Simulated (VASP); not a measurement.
## OsPd: energy above the lowest point against volume scale, fitted and tested on a withheld row

System: OsPd, 1 Os and 1 Pd in the cell, space group P4/mmm. It takes the structure of COD entry 4334349, Pt (space group 225 there), with all of its atoms replaced by other elements, volume scaled by an estimate. From the study “OsPd: structure and properties in VASP”.

Method: r2SCAN; plane waves and PAW (Os, Pd); invented cell (VASP 6.6.1). Settings shared by all rows: PAW datasets (Os, Pd), PAW release PBE 64, 8×8×6 k-mesh, ENCUT 400 eV, ISMEAR 1, SIGMA 0.2 eV. The k-sampling is coarse for a metal, so the Fermi level, pressures and the shape of the cell carry errors. All values are for a static lattice at zero temperature.

Results; the value marked ? is withheld:

```tsv
volume scale	energy above the lowest point (meV/atom)
0.94	57.39
0.96	?
0.98	6.27
1	0.00
1.02	4.65
1.04	18.98
1.06	41.85
```

**Question.** Fit the rows given and predict the energy above the lowest point at volume scale = 0.96.

**Law.** Energy against volume follows the Birch–Murnaghan form, which is a polynomial in the Eulerian strain: third order, a cubic in t = (V/1)^(−2/3) − 1. In symbols, E = c0 + c1 t + c2 t² + c3 t³, with energy above the lowest point in meV/atom.

**Fit.** Least squares on 6 rows gives c0 = 0.0016699, c1 = 43.9065, c2 = 30615.4 and c3 = 16649.5.

```tsv
volume scale	t	computed	fit	computed − fit
0.94	0.042113	57.39	57.390	0.000
0.98	0.01356	6.27	6.268	0.002
1	0	0.00	0.002	-0.002
1.02	-0.013115	4.65	4.654	-0.004
1.04	-0.025808	18.98	18.974	0.006
1.06	-0.038101	41.85	41.852	-0.002
```

The slope vanishes at t = -7.18e-4, so the minimum lies at V = 1 × (1 + t)^(−3/2) = 1.001.

Shape and fractional positions are held, so this modulus can lie above that of a cell free to relax.

**Prediction.** At volume scale = 0.96, t = 0.027588, so the law predicts 24.865 meV/atom. The computed value is 24.88 meV/atom, 0.015 above the prediction. The row lies between fitted rows, so this is an interpolation. The miss is 4.7 times the rms residual of the fit, 0.003.

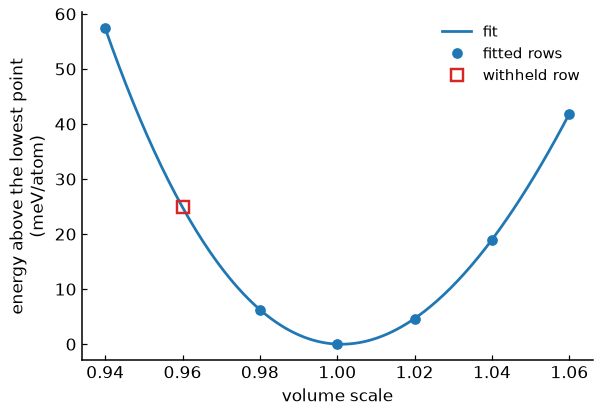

The rows, the fitted law and the withheld row.

Measured cost of this study's runs, whether or not they are used above (VASP, SCF, r2SCAN, OsPd, 2 atoms, k-mesh 8×8×6, cutoff 400 eV): 6 runs, 28 to 31 s each, on 1 MPI rank of Intel Xeon 6975P-C (Granite Rapids), shared host.

[Lines on the potential files, build, host, timing and source positions are cut from VASP's logs without a mark.]

[Logs are printed without paths, hosts, clocks, repeated set-up lines and the standing remarks that a program may print on its own settings, such as how far it seeks lower states.]

[Hosts, paths, dates, database ids (printed as entryN), source tags and the programs' standing remarks are cut or masked in the printed files.]

[A measured line is paired with the nearest computed mode of its activity, which favours agreement.]

[In band tables of VASP the shares of atoms and orbitals are scaled to a sum of 1 inside the atoms' spheres.]
